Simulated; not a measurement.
# Single-point calculation of BeS

The run: single-point calculation of BeS (F-43m, 2 atoms in the cell). Method and program: DFT PBE, scalar-relativistic, plane waves, PAW, no spin polarisation.

The structure derives from an entry of the Crystallography Open Database. It belongs to a series of runs on one base structure; here: volume 14.461 Å³/atom. Figures and captions count atoms from 1; the log counts them from 0 in places.

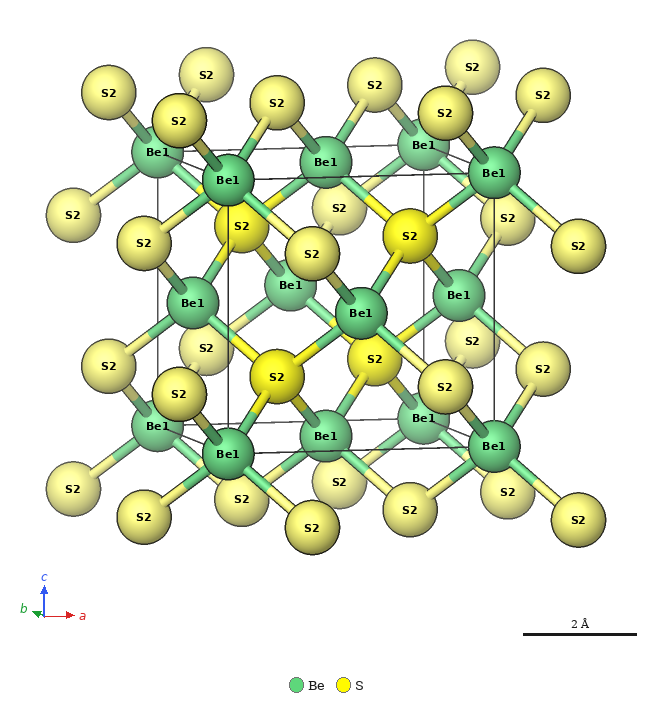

The structure as given in the input (ball-and-stick view of the cell 4 times as large as that of the calculation, set on its symmetry axes, seen slightly off an axis; neighbours outside the cell are drawn fainter; atoms are numbered from 1 in the order of the input). An atom can appear more than once, as a periodic image. Near neighbours in the periodic cell (some may lie outside the picture): Be has 4 S at 2.11 Å; S has 4 Be at 2.11 Å.

Input:
```yaml
crystal:
  lattice:
    - [0.0, 2.4362962971, 2.4362962971]
    - [2.4362962971, 0.0, 2.4362962971]
    - [2.4362962971, 2.4362962971, 0.0]
  atoms:
    - { symbol: Be, position: [0.0, 0.0, 0.0] }
    - { symbol: S, position: [0.75, 0.75, 0.75] }
basis:
  ecutwfc: 420
  ecutrho_ratio: 4
kpoints:
  mp_grid: { grid: [12, 12, 12] }
hamiltonian:
  xc: pbe
scf:
  occupations: { method: gaussian, width: 0.05 }
output:
  forces: true
  stress: true
  eigenvalues: true
```

Run as:
```bash
dft run input.yaml --threads 4 --pin off --max-ram 9216MiB --backend cpu --events-out ev --progress --plain --runs-dir out
```

Log:
```
Engine: dft, aarch64-unknown-linux-gnu
Pseudopotentials: kind: paw
Pseudopotential: Be, paw, valence charge 2, recommended cutoff 420 eV (normal), Be.paw
Pseudopotential: S, paw, valence charge 6, recommended cutoff 420 eV (normal), S.paw
Functional definition: PBE
  parameter kappa = 0.804
  parameter beta = 0.06672455060314922
  exchange = pbe_x(kappa = kappa, mu = beta*pi^2/3)
  correlation = pbe_c(beta = beta)
Crystal: 2 atoms, lattice volume = 28.921 Å³
Basis set: ecut = 420 eV, 537 PW (Γ), exchange–correlation on 48×48×48 points (8 copies of the dense FFT grid, shifted against one another)
Bands: 8, of which v1, the nominal top of the filled ones, is band 4 counted from 1 (3 counted from 0)
Symmetry: 24 space group operations
Space group: F-43m (ITA 216), of the structure as read, at distance tolerance 3.1e-5 Å
k-points: 72 of 1728 (time reversal used)
Non-local potential: Be, projectors of the file, l = 0: 2, l = 1: 2, l = 2: 1
Non-local potential: S, projectors of the file, l = 0: 2, l = 1: 2, l = 2: 2
PAW form: soft (Blöchl's): semilocal exchange-correlation on the pseudo side does not see the compensation charge
PAW one-centre angular grid: Be, 110 points (default); XC on 64 Gauss nodes
PAW one-centre angular grid: S, 110 points (default); XC on 64 Gauss nodes
Initial density: superposition of atomic densities (neutral atoms: chi_scale 0, normalization atom), corrected by the library's trained network
Initial wavefunctions: pseudopotential atomic-orbital guess
Functional: x = pbe(κ = 0.804, μ = 0.2195149727645171), c = pbe(β = 0.06672455060314922)
SCF iter   1: F=—  HF=-996.965945 eV  |F-HF|=—  |Δ(HF+E_count)|=         —  Δρ=7.04e-4  dr2=1.30e-4  ethr=1.77e-3  ⟨swp⟩=5.3  Hψ=4744  notcnv=0
preconditioner: auto → none  [insulator: Δε(μ)=3.140 eV  Ē_g=12.705 eV  σ=0.050 eV  W_gap=1.00  n_scr=0 (ndim 8)  ℏωp=19.5 eV  f_vac=0.000  D(μ)=0.00/eV (n_scr^D=0)  ε∞_Penn≈3.4]
SCF iter   2: F=—  HF=-996.965553 eV  |F-HF|=—  |Δ(HF+E_count)|=   3.93e-4  Δρ=4.96e-4  dr2=7.08e-5  ethr=1.62e-6  ⟨swp⟩=2.3  Hψ=1439  notcnv=0
SCF iter   3: F=—  HF=-996.965580 eV  |F-HF|=—  |Δ(HF+E_count)|=   2.74e-5  Δρ=1.82e-4  dr2=4.17e-6  ethr=8.85e-7  ⟨swp⟩=2.5  Hψ=865  notcnv=0
SCF iter   4: F=—  HF=-996.965614 eV  |F-HF|=—  |Δ(HF+E_count)|=   3.42e-5  Δρ=5.63e-5  dr2=8.42e-7  ethr=5.21e-8  ⟨swp⟩=2.0  Hψ=855  notcnv=0
iter 5 did not close the SCF: its close was put off for the readings that it lacked (scf_convergence_deferred on its scf_iter line)
SCF iter   5: F=-996.965616 eV  HF=-996.965616 eV  |F-HF|=9.87e-9  |Δ(HF+E_count)|=   2.00e-6  Δρ=1.03e-5  dr2=3.45e-8  ethr=1.05e-8  ⟨swp⟩=2.6  Hψ=865  notcnv=0
SCF iter   6: F=-996.965616 eV  HF=-996.965616 eV  |F-HF|=1.35e-10  |Δ(HF+E_count)|=   4.25e-9  Δρ=9.58e-7  dr2=2.85e-10  ethr=4.32e-10  ⟨swp⟩=2.0  Hψ=2028  notcnv=0
SCF 1 converged in 6 iterations: F = -996.965616 eV  dr2 = 2.85e-10
  greatest PAW one-centre occupation: 0.848 electrons in one spin orbital (limit 2), on the S atom at site 1 (counted from 0), in its partial waves of l = 0
```

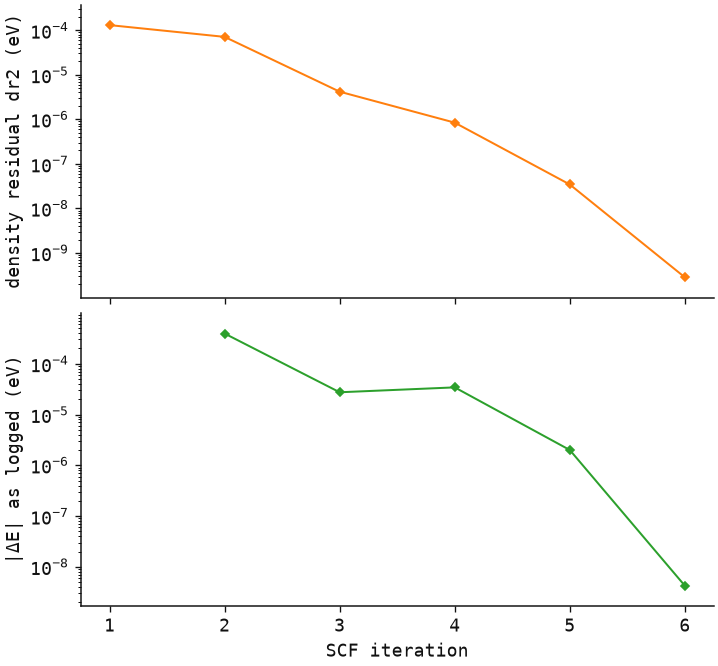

Convergence of the self-consistent field: density residual dr2 and size of the energy change against the SCF iteration. The residual falls at every step.

```
SCF converged after 6 iterations
Free energy (F): -996.965616 eV
Harris-Foulkes:  -996.965616 eV  (|F-HF|=1.35e-10)
Internal energy: -996.965616 eV  (E = F + TS)
E sigma→0 (E₀):  -996.965616 eV
Fermi energy:    6.750656 eV
--- Per-component energies (eV) ---
  E_band       = 0.603836
  E_kinetic    = 127.916309
  E_local      = -117.207401  (includes V_loc(G=0)·N_el)
  E_nonlocal   = 32.730921
  E_hartree    = 36.101553
  E_xc         = -117.159373
  E_vxc        = -108.636711  (∫ρ·V_xc dr)
  E_paw        = -659.922039  (= ΣΔE_a)
  E_vpaw       = -6.402282  (= ΣTr[D̂ρ^β])
  E_aug_tail   = 0.000001  (compensation charges beyond the density's cutoff)
  E_ewald      = -299.425586
  E_smearing   = -0.000000  (= −TS)
  E_closure    = -0.000000  (closes the sum)
  Σ components = -996.965616   (vs F -996.965616, Δ=0.00e0)
--- Forces (eV/Å), atoms counted from 1 ---
  atom   1  Be    -0.00000000     0.00000000    -0.00000000
  atom   2  S     -0.00000000     0.00000000     0.00000000
  max |Σ_I F_I| component: 4.12e-16 eV/Å
--- Stress (GPa, compression-positive) ---
        0.200186      -0.000000      -0.000000
       -0.000000       0.200186       0.000000
       -0.000000       0.000000       0.200186
  P = ⅓ Tr σ = 0.2002 GPa (2.002 kbar)
--- Band table (eV; the first three rows and the last of 72) ---
  k-point 0: bands = ["-8.4183", "5.1804", "5.1804", "5.1804", "10.8379", "10.8379", "10.8379", "10.9503"]
  k-point 1: bands = ["-8.3402", "4.5924", "5.0882", "5.0882", "10.7619", "11.0053", "11.0053", "11.6214"]
  k-point 2: bands = ["-8.1137", "3.3174", "4.8614", "4.8614", "10.7240", "11.3916", "11.3916", "12.9398"]
  k-point 71: bands = ["-6.2650", "0.9805", "1.3864", "1.9019", "11.6284", "13.2461", "13.5572", "13.9259"]
```

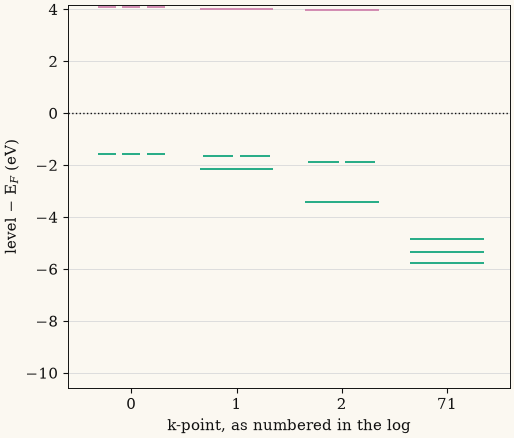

Kohn–Sham levels near the Fermi level (dotted) at the few k-points that the log prints; levels within 0.02 eV of each other stand side by side. Among these points the highest filled and lowest empty levels are 5.54 eV apart; the gap on the full mesh, 3.14 eV, has an edge at a point that isn't printed.

Results in brief:

```tsv
quantity	value
outcome	converged
space group (tolerance 0.01 Å)	F-43m (216)
electrons treated	8
free energy	−996.9656 eV
Fermi energy	6.751 eV
gap on the k-point mesh	3.14 eV
pressure	0.20 GPa
largest force (length of the vector)	under 0.001 eV/Å
hardware	4 threads of Arm Neoverse V2, 24 GiB of memory available, shared host
wall time	0.53 s (CPU time 1.6 s)
peak memory	0.27 GiB
```
